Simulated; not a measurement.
**AlN (P6_3mc): Ca_Al-Bi_N, q = 0**

One charge state (0) of a complex in AlN (P6_3mc), run in a cell of 72 host atoms with 1 Al and 1 N taken out and 1 Ca and 1 Bi put in.

Calculated with an electronic-structure code; plane-wave PAW DFT, r2SCAN; relaxation and single points of a defect supercell.

## 1. Starting point

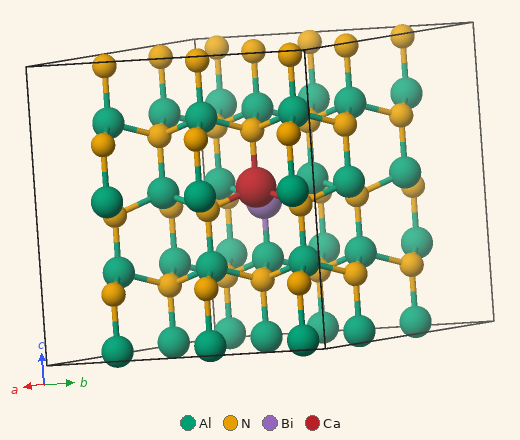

The cell as given, slightly off an axis (aluminium teal, nitrogen orange, bismuth purple, calcium red).

The cell holds 72 atoms: 35 Al, 35 N, 1 Bi and 1 Ca. Cell: a = 9.320 Å, b = 9.320 Å, c = 9.956 Å, α = 90.0°, β = 90.0°, γ = 120.0°. It derives from AlN (space group P6_3mc). Nearest the centre at fractional (0.333, 0.500, 0.470): Ca34 at 0.94 Å, Bi11 at 0.94 Å, Al9 at 2.37 Å, N40 at 2.37 Å, Al2 at 2.39 Å, N43 at 2.39 Å, N35 at 2.39 Å, Al10 at 2.39 Å.

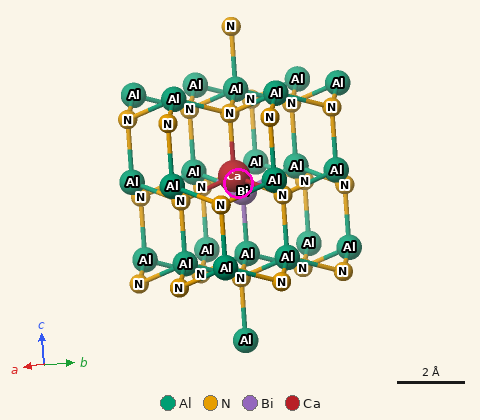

The atoms within 5 Å of the centre. A ring marks the centre wherever it is empty.

Structure file:

```xyz
72
Lattice="9.3196 0.0000 0.0000 -4.6598 8.0710 0.0000 0.0000 0.0000 9.9565" Properties=species:S:1:pos:R:3 pbc="T T T"
Al    1.5533    0.8968    2.4852
Al    0.0000    1.7936    4.9743
N     1.5533    0.8968    4.3848
N     0.0000    1.7936    1.8957
Al    1.5533    0.8968    7.4634
Al    0.0000    1.7936    9.9525
N     1.5533    0.8968    9.3631
N     0.0000    1.7936    6.8739
Al    0.0000    3.5871    2.4852
Al   -1.5533    4.4839    4.9743
Bi    0.0000    3.5871    4.3848
N    -1.5533    4.4839    1.8957
Al    0.0000    3.5871    7.4634
Al   -1.5533    4.4839    9.9525
N     0.0000    3.5871    9.3631
N    -1.5533    4.4839    6.8739
Al   -1.5533    6.2774    2.4852
Al   -3.1065    7.1742    4.9743
N    -1.5533    6.2774    4.3848
N    -3.1065    7.1742    1.8957
Al   -1.5533    6.2774    7.4634
Al   -3.1065    7.1742    9.9525
N    -1.5533    6.2774    9.3631
N    -3.1065    7.1742    6.8739
Al    4.6598    0.8968    2.4852
Al    3.1065    1.7936    4.9743
N     4.6598    0.8968    4.3848
N     3.1065    1.7936    1.8957
Al    4.6598    0.8968    7.4634
Al    3.1065    1.7936    9.9525
N     4.6598    0.8968    9.3631
N     3.1065    1.7936    6.8739
Al    3.1065    3.5871    2.4852
Ca    1.5533    4.4839    4.9743
N     3.1065    3.5871    4.3848
N     1.5533    4.4839    1.8957
Al    3.1065    3.5871    7.4634
Al    1.5533    4.4839    9.9525
N     3.1065    3.5871    9.3631
N     1.5533    4.4839    6.8739
Al    1.5533    6.2774    2.4852
Al    0.0000    7.1742    4.9743
N     1.5533    6.2774    4.3848
N     0.0000    7.1742    1.8957
Al    1.5533    6.2774    7.4634
Al    0.0000    7.1742    9.9525
N     1.5533    6.2774    9.3631
N     0.0000    7.1742    6.8739
Al    7.7663    0.8968    2.4852
Al    6.2130    1.7936    4.9743
N     7.7663    0.8968    4.3848
N     6.2130    1.7936    1.8957
Al    7.7663    0.8968    7.4634
Al    6.2130    1.7936    9.9525
N     7.7663    0.8968    9.3631
N     6.2130    1.7936    6.8739
Al    6.2130    3.5871    2.4852
Al    4.6598    4.4839    4.9743
N     6.2130    3.5871    4.3848
N     4.6598    4.4839    1.8957
Al    6.2130    3.5871    7.4634
Al    4.6598    4.4839    9.9525
N     6.2130    3.5871    9.3631
N     4.6598    4.4839    6.8739
Al    4.6598    6.2774    2.4852
Al    3.1065    7.1742    4.9743
N     4.6598    6.2774    4.3848
N     3.1065    7.1742    1.8957
Al    4.6598    6.2774    7.4634
Al    3.1065    7.1742    9.9525
N     4.6598    6.2774    9.3631
N     3.1065    7.1742    6.8739
```

Screening for the image-charge correction: ε∞ = (4.49, 4.49, 4.72), ε0 = (8.15, 8.15, 9.65), computed on the host (DFPT, PBEsol, on the r2SCAN cell), and a cell off the functional's own equilibrium shifts the ionic part.

The cell's shortest repeat is 9.3 Å.

The total moment is held at 1 μB.

## 2. Relaxing the atoms, r2SCAN

Each atom starts 0.05 Å or so off its site in a random direction: a symmetric start keeps its symmetry, and would miss off-centre moves and Jahn–Teller distortions. Forces are taken at one point at (¼, ¼, ¼). The electron count is odd, so at least one spin is unpaired; this run locks the moment at 1 μB.

File q0_M1.relax/input.yaml:

```yaml
crystal:
  lattice:
    - [3.10652185, 3.0e-08, 0.0]
    - [-1.55326095, 2.69032682, 0.0]
    - [0.0, 0.0, 4.97823886]
  atoms:
    - { symbol: Al, position: [0.66666667, 0.33333333, 0.49920333] }
    - { symbol: Al, position: [0.33333333, 0.66666667, 0.99920333] }
    - { symbol: "N", position: [0.66666667, 0.33333333, 0.88079667] }
    - { symbol: "N", position: [0.33333333, 0.66666667, 0.38079667] }
  supercell: [3, 3, 2]
  defects:
    - { substitution: { at: 33, symbol: Ca } }
    - { substitution: { at: 10, symbol: Bi } }
basis:
  ecutwfc: 500
  xc_grid: 2
hamiltonian:
  xc: r2scan
  pseudopotentials: { kind: paw, paw: { folder: soft_1 } }
kpoints:
  mp_grid: { grid: [1, 1, 1], shift: [0.25, 0.25, 0.25] }
magnetization:
  spin_polarized: true
  initial_magnetization: 1
  spin_locking: { lock_magnetization: hard }
scf:
  occupations: { method: fixed }
  max_iter: 60
output:
  forces: true
  charged_corrections:
    epsilon: [4.49, 4.49, 4.72]
    static_epsilon: [8.15, 8.15, 9.65]
    defect_position: [0.333333, 0.5, 0.47]
relax:
  f_tol: 0.02
  max_steps: 80
  random_displacement: { amplitude: 0.05, seed: 9305 }
checkpoint:
  write: "../q0_M1.relax.run"
  compress: false
  write_wavefunctions: true
  write_every: 100000
```

On the command line:

```sh
> dft run input.yaml --threads 4 --pin off --max-ram 7536MiB --backend cpu --events-out ev --progress --plain --runs-dir out
```

Numbers of over 12 decimals in the logs are rounded to 6 here.

The log of the run:

```text
[... repeated set-up lines and file paths are left out, and long positions are rounded to six places ...]
Warning: This run holds its total moment fixed (magnetization.spin_locking.lock_magnetization: hard) and mixes its density by anderson or broyden (scf.mixing.algorithm, typed or taken by auto). [...]
Engine: dft, aarch64-unknown-linux-gnu
Pseudopotentials: kind: paw
Pseudopotential: Al, paw, valence charge 3, recommended cutoff 500 eV (meta_gga), soft_1/Al.paw
Pseudopotential: N, paw, valence charge 5, recommended cutoff 500 eV (meta_gga), soft_1/N.paw
Pseudopotential: Bi, paw, valence charge 15, recommended cutoff 500 eV (meta_gga), soft_1/Bi.paw
Pseudopotential: Ca, paw, valence charge 10, recommended cutoff 500 eV (meta_gga), soft_1/Ca.paw
Functional definition: r2SCAN
  parameter k0 = 0.174
  parameter k1 = 0.065
  parameter a1 = 4.9479
  exchange = r2scan_x(k0 = k0, k1 = k1, a1 = a1)
  correlation = r2scan_c
Crystal: 72 atoms, lattice volume = 748.907 Å³
Basis set: ecut = 500 eV, 18913 PW (Γ), exchange–correlation on 144×144×150 points (8 copies of the dense FFT grid, shifted against one another)
Bands: 225, of which v1, the nominal top of the filled ones, is band 153 counted from 1 (152 counted from 0)
Symmetry: 1 space group operations
k-points: 1
Non-local potential: Al, projectors of the file, l = 0: 2, l = 1: 2, l = 2: 1
Non-local potential: N, projectors of the file, l = 0: 2, l = 1: 2, l = 2: 1
Non-local potential: Bi, projectors of the file, l = 0: 2, l = 1: 2, l = 2: 2, l = 3: 1
Non-local potential: Ca, projectors of the file, l = 0: 3, l = 1: 2, l = 2: 2
PAW form: soft (Blöchl's): semilocal exchange-correlation on the pseudo side does not see the compensation charge
PAW frozen core: Al, regenerated for the run's functional (the file was generated under x = pbe(κ = 0.804, μ = 0.219515), c = pbe(β = 0.066725))
PAW frozen core: N, regenerated for the run's functional (the file was generated under x = pbe(κ = 0.804, μ = 0.219515), c = pbe(β = 0.066725))
PAW frozen core: Bi, regenerated for the run's functional (the file was generated under x = pbe(κ = 0.804, μ = 0.219515), c = pbe(β = 0.066725))
PAW frozen core: Ca, regenerated for the run's functional (the file was generated under x = pbe(κ = 0.804, μ = 0.219515), c = pbe(β = 0.066725))
PAW one-centre angular grid: Al, 302 points (default); XC on 160 Gauss nodes
PAW one-centre angular grid: N, 302 points (default); XC on 160 Gauss nodes
PAW one-centre angular grid: Bi, 590 points (default); XC on 160 Gauss nodes
PAW one-centre angular grid: Ca, 302 points (default); XC on 160 Gauss nodes
Initial density: superposition of atomic densities (chi_scale 0.1, normalization cell, long waves kept (reshape's long-wave potential 0.51 eV rms))
Starting moments: Σ|m| = 1 μB on 72 of 72 sites
Initial wavefunctions: pseudopotential atomic-orbital guess
Functional: x = r2scan, c = r2scan; τ floored in thin density (d = 2e-4 eV/Å³)
SCF iter   1: F=—  HF=-46742.320779 eV  |F-HF|=—  |Δ(HF+E_count)|=         —  Δρ=6.66e-2 (↑6.66e-2 ↓6.57e-2)  dr2=2.03e2  dr2_τ=4.77e0  dr2_m=8.01e-2  M=1.000 μB ∫|m|=1.007 μB  β_m=1.20  ethr=3.10e-3  ⟨swp⟩=8.0  Hψ=2244  notcnv=0  defer=137
preconditioner: auto → Resta (q_TF=auto, 2.349 Å⁻¹)  ε∞=3.4  [insulator: Δε(μ)=0.109 eV  Ē_g=14.884 eV  n_scr=162 (ndim 8)  ℏωp=23.0 eV  f_vac=0.000  ε∞_Penn≈3.4]
spin=Collinear: Resta preconditioning applied to the charge; magnetization (m = ρ↑ − ρ↓) channel mixes plain (no charge-response kernel on spin).
SCF iter   2: F=—  HF=-46703.747126 eV  |F-HF|=—  |Δ(HF+E_count)|=    3.86e1  Δρ=3.65e-2 (↑3.58e-2 ↓3.65e-2)  dr2=5.58e1  dr2_τ=3.65e-1  dr2_m=1.36e-1  M=1.000 μB ∫|m|=1.224 μB  β_m=1.20  ethr=3.10e-3  ⟨swp⟩=7.0  Hψ=815  notcnv=0  defer=140  κ⁻¹=1.0e0(r=1)
SCF iter   3: F=—  HF=-46696.646382 eV  |F-HF|=—  |Δ(HF+E_count)|=    7.10e0  Δρ=1.81e-2 (↑1.80e-2 ↓1.81e-2)  dr2=6.78e0  dr2_τ=8.38e-2  dr2_m=9.11e-2  M=1.000 μB ∫|m|=1.307 μB  β_m=1.20  ethr=3.10e-3  ⟨swp⟩=6.5  Hψ=831  notcnv=0  defer=139  κ⁻¹=8.2e-2(r=2)
SCF iter   4: F=—  HF=-46697.343264 eV  |F-HF|=—  |Δ(HF+E_count)|=   6.97e-1  Δρ=1.25e-2 (↑1.25e-2 ↓1.25e-2)  dr2=2.53e0  dr2_τ=3.49e-2  dr2_m=3.58e-3  M=1.000 μB ∫|m|=1.182 μB  β_m=1.20  ethr=2.22e-3  ⟨swp⟩=3.0  Hψ=482  notcnv=0  defer=136  κ⁻¹=7.5e-3(r=3)
SCF iter   5: F=—  HF=-46697.480202 eV  |F-HF|=—  |Δ(HF+E_count)|=   1.37e-1  Δρ=3.42e-3 (↑3.42e-3 ↓3.36e-3)  dr2=2.04e-1  dr2_τ=3.59e-3  dr2_m=5.89e-3  M=1.000 μB ∫|m|=1.158 μB  β_m=1.20  ethr=8.29e-4  ⟨swp⟩=4.0  Hψ=337  notcnv=0  defer=141  κ⁻¹=2.3e-3(r=4)
SCF iter   6: F=—  HF=-46697.523427 eV  |F-HF|=—  |Δ(HF+E_count)|=   4.32e-2  Δρ=1.23e-3 (↑1.16e-3 ↓1.23e-3)  dr2=4.35e-2  dr2_τ=4.31e-4  dr2_m=6.31e-4  M=1.000 μB ∫|m|=1.142 μB  β_m=1.20  ethr=6.69e-5  ⟨swp⟩=3.0  Hψ=692  notcnv=0  defer=141  κ⁻¹=2.3e-4(r=5)
SCF iter   7: F=—  HF=-46697.522949 eV  |F-HF|=—  |Δ(HF+E_count)|=   4.79e-4  Δρ=6.04e-4 (↑6.03e-4 ↓6.04e-4)  dr2=8.49e-3  dr2_τ=1.15e-4  dr2_m=8.20e-5  M=1.000 μB ∫|m|=1.140 μB  β_m=1.20  ethr=1.43e-5  ⟨swp⟩=4.0  Hψ=621  notcnv=0  defer=141  κ⁻¹=9.2e-5(r=6)
SCF iter   8: F=—  HF=-46697.524003 eV  |F-HF|=—  |Δ(HF+E_count)|=   1.05e-3  Δρ=2.91e-4 (↑2.80e-4 ↓2.91e-4)  dr2=1.45e-3  dr2_τ=2.29e-5  dr2_m=1.19e-5  M=1.000 μB ∫|m|=1.140 μB  β_m=1.20  ethr=2.78e-6  ⟨swp⟩=4.5  Hψ=719  notcnv=0  defer=141  κ⁻¹=6.5e-6(r=7)
SCF iter   9: F=—  HF=-46697.524278 eV  |F-HF|=—  |Δ(HF+E_count)|=   2.74e-4  Δρ=1.20e-4 (↑1.18e-4 ↓1.20e-4)  dr2=2.78e-4  dr2_τ=3.56e-6  dr2_m=2.10e-6  M=1.000 μB ∫|m|=1.139 μB  β_m=1.20  ethr=4.75e-7  ⟨swp⟩=2.0  Hψ=615  notcnv=0  defer=141  κ⁻¹=1.2e-6(r=8)
SCF iter  10: F=—  HF=-46697.524366 eV  |F-HF|=—  |Δ(HF+E_count)|=   8.84e-5  Δρ=4.06e-5 (↑4.04e-5 ↓4.06e-5)  dr2=4.99e-5  dr2_τ=4.56e-7  dr2_m=2.74e-7  M=1.000 μB ∫|m|=1.139 μB  β_m=1.20  ethr=9.12e-8  ⟨swp⟩=2.0  Hψ=611  notcnv=0  defer=141  κ⁻¹=8.7e-7(r=8)
SCF iter  11: F=—  HF=-46697.524370 eV  |F-HF|=—  |Δ(HF+E_count)|=   3.42e-6  Δρ=1.84e-5 (↑1.84e-5 ↓1.75e-5)  dr2=5.29e-6  dr2_τ=1.19e-7  dr2_m=1.30e-7  M=1.000 μB ∫|m|=1.139 μB  β_m=1.20  ethr=3.28e-9  ⟨swp⟩=4.0  Hψ=1182  notcnv=0  κ⁻¹=1.6e-6(r=8)
SCF iter  12: F=-46697.524369 eV  HF=-46697.524369 eV  |F-HF|=3.40e-7  |Δ(HF+E_count)|=   7.10e-7  Δρ=9.99e-6 (↑9.81e-6 ↓9.99e-6)  dr2=1.36e-6  dr2_τ=3.68e-8  dr2_m=1.16e-8  M=1.000 μB ∫|m|=1.139 μB  ethr=1.74e-9  ⟨swp⟩=3.5  Hψ=1067  notcnv=0
SCF 1 converged in 12 iterations: F = -46697.524369 eV  dr2 = 1.36e-6
  greatest PAW one-centre occupation: 0.998 electrons in one spin orbital (limit 2), on the Ca atom at site 33 (counted from 0), in its partial waves of l = 1
[...]
relax step   8: F+E_penalty+E_count = -46722.26464960 eV  Δ(F+E_penalty+E_count) = -4.465e-2 eV  max|allowed force component| = 2.886e-1 eV/Å  Δτ_max = 0.0910 Å  (8 SCF iters, dr2 threshold 1.68e-5 eV, accepted)
relax step   9: F+E_penalty+E_count = -46722.27844813 eV  Δ(F+E_penalty+E_count) = -1.380e-2 eV  max|allowed force component| = 1.103e-1 eV/Å  Δτ_max = 0.0334 Å  (7 SCF iters, dr2 threshold 3.46e-5 eV, accepted)
relax step  10: F+E_penalty+E_count = -46722.28021064 eV  Δ(F+E_penalty+E_count) = -1.763e-3 eV  max|allowed force component| = 4.467e-2 eV/Å  Δτ_max = 0.0154 Å  (8 SCF iters, dr2 threshold 1.78e-6 eV, accepted)
SCF iter   1: F=—  HF=-46722.281094 eV  |F-HF|=—  |Δ(HF+E_count)|=         —  Δρ=1.11e-4 (↑9.88e-5 ↓1.11e-4)  dr2=4.24e-4  dr2_τ=2.64e-4  dr2_m=6.34e-6  M=1.000 μB ∫|m|=1.166 μB  β_m=1.20  ethr=1.05e-6  ⟨swp⟩=5.0  Hψ=881  notcnv=0  defer=141
SCF iter   2: F=—  HF=-46722.281270 eV  |F-HF|=—  |Δ(HF+E_count)|=   1.76e-4  Δρ=6.98e-5 (↑6.87e-5 ↓6.98e-5)  dr2=1.83e-4  dr2_τ=6.02e-7  dr2_m=4.69e-7  M=1.000 μB ∫|m|=1.166 μB  β_m=1.20  ethr=1.39e-7  ⟨swp⟩=2.0  Hψ=772  notcnv=0  defer=140  κ⁻¹=1.0e0(r=1)
SCF iter   3: F=—  HF=-46722.281236 eV  |F-HF|=—  |Δ(HF+E_count)|=   3.39e-5  Δρ=3.62e-5 (↑3.62e-5 ↓3.62e-5)  dr2=4.42e-5  dr2_τ=2.01e-7  dr2_m=8.18e-8  M=1.000 μB ∫|m|=1.166 μB  β_m=1.20  ethr=5.98e-8  ⟨swp⟩=2.0  Hψ=619  notcnv=0  defer=134  κ⁻¹=1.4e-1(r=2)
SCF iter   4: F=—  HF=-46722.280692 eV  |F-HF|=—  |Δ(HF+E_count)|=   5.44e-4  Δρ=1.58e-5 (↑1.58e-5 ↓1.46e-5)  dr2=6.29e-6  dr2_τ=4.57e-8  dr2_m=4.59e-8  M=1.000 μB ∫|m|=1.166 μB  β_m=1.20  ethr=1.45e-8  ⟨swp⟩=2.0  Hψ=619  notcnv=0  defer=134  κ⁻¹=6.7e-3(r=3)
SCF iter   5: F=—  HF=-46722.280692 eV  |F-HF|=—  |Δ(HF+E_count)|=   1.70e-7  Δρ=6.71e-6 (↑6.23e-6 ↓6.71e-6)  dr2=1.03e-6  dr2_τ=7.57e-9  dr2_m=1.69e-8  M=1.000 μB ∫|m|=1.166 μB  β_m=1.20  ethr=2.06e-9  ⟨swp⟩=2.0  Hψ=579  notcnv=0  defer=134  κ⁻¹=1.1e-3(r=4)
SCF iter   6: F=—  HF=-46722.280692 eV  |F-HF|=—  |Δ(HF+E_count)|=   7.28e-8  Δρ=3.68e-6 (↑3.68e-6 ↓3.59e-6)  dr2=3.23e-7  dr2_τ=2.27e-9  dr2_m=2.64e-9  M=1.000 μB ∫|m|=1.166 μB  β_m=1.20  ethr=3.36e-10  ⟨swp⟩=2.0  Hψ=619  notcnv=0  defer=134  κ⁻¹=4.6e-4(r=5)
SCF iter   7: F=—  HF=-46722.280692 eV  |F-HF|=—  |Δ(HF+E_count)|=   5.57e-8  Δρ=1.26e-6 (↑1.26e-6 ↓1.23e-6)  dr2=3.50e-8  dr2_τ=3.67e-10  dr2_m=1.25e-9  M=1.000 μB ∫|m|=1.166 μB  β_m=1.20  ethr=3.28e-11  ⟨swp⟩=2.0  Hψ=1382  notcnv=0  κ⁻¹=8.6e-5(r=6)
SCF iter   8: F=-46722.280692 eV  HF=-46722.280692 eV  |F-HF|=1.83e-9  |Δ(HF+E_count)|=   1.57e-8  Δρ=6.47e-7 (↑6.33e-7 ↓6.47e-7)  dr2=9.74e-9  dr2_τ=9.17e-11  dr2_m=1.18e-10  M=1.000 μB ∫|m|=1.166 μB  ethr=1.15e-11  ⟨swp⟩=3.0  Hψ=1066  notcnv=0
SCF 11 converged in 8 iterations: F = -46722.280692 eV  dr2 = 9.74e-9
relax step  11: F+E_penalty+E_count = -46722.28069244 eV  Δ(F+E_penalty+E_count) = -4.818e-4 eV  max|allowed force component| = 1.708e-2 eV/Å  Δτ_max = 0.0044 Å  (8 SCF iters, accepted)
NSCF: frozen V_eff on 1 k-points
the band table was solved once a step of the walk had ended and its energy, with any forces and stress, was formed, with the checks that follow a solve (2421 applications of the Hamiltonian). They found nothing against the state; [...]
iter 1 solved again at ethr=3.19e-12 eV; its pass at ethr=3.10e-3 eV (dr2=9.72e-9 eV) is discarded
SCF iter   1: F=—  HF=-46722.280692 eV  |F-HF|=—  |Δ(HF+E_count)|=         —  Δρ=6.47e-7 (↑6.33e-7 ↓6.47e-7)  dr2=9.74e-9  dr2_τ=9.17e-11  dr2_m=1.19e-10  M=1.000 μB ∫|m|=1.166 μB  β_m=1.20  ethr=3.19e-12  ⟨swp⟩=1.0  Hψ=1250  notcnv=0
SCF iter   2: F=-46722.280692 eV  HF=-46722.280692 eV  |F-HF|=1.67e-9  |Δ(HF+E_count)|=   2.00e-9  Δρ=4.67e-7 (↑4.52e-7 ↓4.67e-7)  dr2=5.19e-9  dr2_τ=4.32e-11  dr2_m=2.09e-11  M=1.000 μB ∫|m|=1.166 μB  ethr=3.19e-12  ⟨swp⟩=2.5  Hψ=762  notcnv=0
SCF 12 converged in 2 iterations: F = -46722.280692 eV  dr2 = 5.19e-9
NSCF: frozen V_eff on 1 k-points
the band table was solved once a step of the walk had ended and its energy, with any forces and stress, was formed, with the checks that follow a solve (1558 applications of the Hamiltonian). They found nothing against the state; [...]
SCF converged after 2 iterations
Stability not checked: this state was not tested for a lower state beside it, because the mixer in use, unlike msr1, does not test its closes by its own steps (another_mixer; see scf.mixing.algorithm and scf.lower_state_search)
Magnetization: 1.0000 μB (153.0000 up, 152.0000 down)
Absolute magnetization: 1.1766 μB (∫|ρ↑−ρ↓|, with the PAW one-centre terms)
Spin contamination: 0.0062 ħ² per cell (⟨S²⟩ above its minimum at these occupations)
Per-site moments (μB) at R_I (Å): [(1.1875734181912057e-5, 0.774856), (0.000481214, 0.760596), (0.00144027, 0.753007), [... 69 left out ...]
Free energy (F): -46722.280692 eV
Harris-Foulkes:  -46722.280692 eV  (|F-HF|=1.67e-9)
Internal energy: -46722.280692 eV  (E = F + TS)
E sigma→0 (E₀):  -46722.280692 eV
Fermi energy:    9.307464 (↑ 9.146400, ↓ 9.307464) eV
--- Per-component energies (eV) ---
  E_band       = 333.791811
  E_kinetic    = 6090.347779
  E_local      = -9486.205751  (includes V_loc(G=0)·N_el)
  E_nonlocal   = 2033.747657
  E_hartree    = 3586.846130
  E_xc         = -3656.069355
  E_vxc        = -4471.714818  (∫ρ·V_xc dr)
  E_paw        = -32742.894773  (= ΣΔE_a)
  E_vpaw       = -1246.757260  (= ΣTr[D̂ρ^β])
  E_aug_tail   = 0.000358  (compensation charges beyond the density's cutoff)
  E_vtau       = 240.681903  (kinetic-family band-sum trace: ∫τ·v_τ [+ j·A + Jᵃ·Aᵃ] dr)
  E_ewald      = -12545.568881
  E_core_change = -2.483855  (= ΣΔE_core)
  E_smearing   = -0.000000  (= −TS)
  E_closure    = -0.000000  (closes the sum)
  Σ components = -46722.280692   (vs F -46722.280692, Δ=0.00e0)
--- Forces (eV/Å), atoms counted from 1 ---
  atom   1  Al    -0.00292561    -0.00051365    -0.00216589
  atom   2  Al    -0.00902272     0.00065642    -0.00583623
  [... 6 atoms left out ...]
  atom   9  Al    -0.00287612    -0.00234533     0.00457081
  atom  10  Al    -0.01075504    -0.00265902    -0.00102419
  atom  11  Bi    -0.01458920    -0.01337374    -0.00542103
  [... 1 atom left out ...]
  atom  13  Al     0.00615176     0.00377033     0.00281508
  [... 20 atoms left out ...]
  atom  34  Ca     0.00622220     0.00993633     0.01246844
  atom  35  N     -0.00511442    -0.00120885    -0.00010724
  atom  36  N     -0.00358857    -0.00287264     0.00386880
  [... 3 atoms left out ...]
  atom  40  N     -0.00288937    -0.00023901    -0.00401114
  [... 2 atoms left out ...]
  atom  43  N      0.00034984     0.00569940     0.00068686
  [... 29 atoms left out ...]
  max |Σ_I F_I| component: 2.16e-2 eV/Å
--- Band table (eV) ---
  k-point 0 ↑: bands = ["-31.4291", "-13.1241", "-12.9814", "-12.8865", [... 217 left out ...] "18.4859", "18.5647", "18.6139", "18.7006"]
  k-point 0 ↓: bands = ["-31.3692", "-12.9443", "-12.8506", "-12.7791", [... 217 left out ...] "18.5050", "18.5953", "18.6440", "18.7234"]
--- Relaxed structure (11 steps of the walk, 11 accepted, 0 SCFs on fresh bases) ---
  F+E_penalty+E_count = -46722.28069244 eV   max|allowed force component| = 1.708e-2 eV/Å
  atoms:
    - { symbol: Al, position: [0.218641, 0.109907, 0.249696] }
    - { symbol: Al, position: [0.103199, 0.194543, 0.517139] }
    [... 6 atoms left out ...]
    - { symbol: Al, position: [0.229463, 0.446886, 0.169394] }
    - { symbol: Al, position: [0.103719, 0.579080, 0.519751] }
    - { symbol: Bi, position: [0.269457, 0.469747, 0.420585] }
    [... 1 atom left out ...]
    - { symbol: Al, position: [0.214400, 0.440807, 0.755677] }
    [... 20 atoms left out ...]
    - { symbol: Ca, position: [0.559302, 0.617032, 0.554092] }
    - { symbol: N, position: [0.569488, 0.430062, 0.426038] }
    - { symbol: N, position: [0.462201, 0.564068, 0.162806] }
    [... 3 atoms left out ...]
    - { symbol: N, position: [0.443295, 0.555491, 0.755210] }
    [... 2 atoms left out ...]
    - { symbol: N, position: [0.575955, 0.815112, 0.425539] }
    [... 29 atoms left out ...]
```

Wall time 6.1 min (4 threads of Arm Neoverse V1, shared host); peak memory 2.8 GiB.

(Continued in part 2 of 3.)

[Logs are printed without paths, hosts, clocks, repeated set-up lines and the standing remarks that a program may print on its own settings, such as how far it seeks lower states.]

[Hosts, paths, dates, database ids (printed as entryN), source tags and the programs' standing remarks are cut or masked in the printed files.]

[A defect's name tells the site on which it was built; relaxed atoms can leave that site.]

[For some hosts the program warned that the k-mesh of the response run may be too coarse for force constants and the static dielectric constant; such warnings are not shown here.]
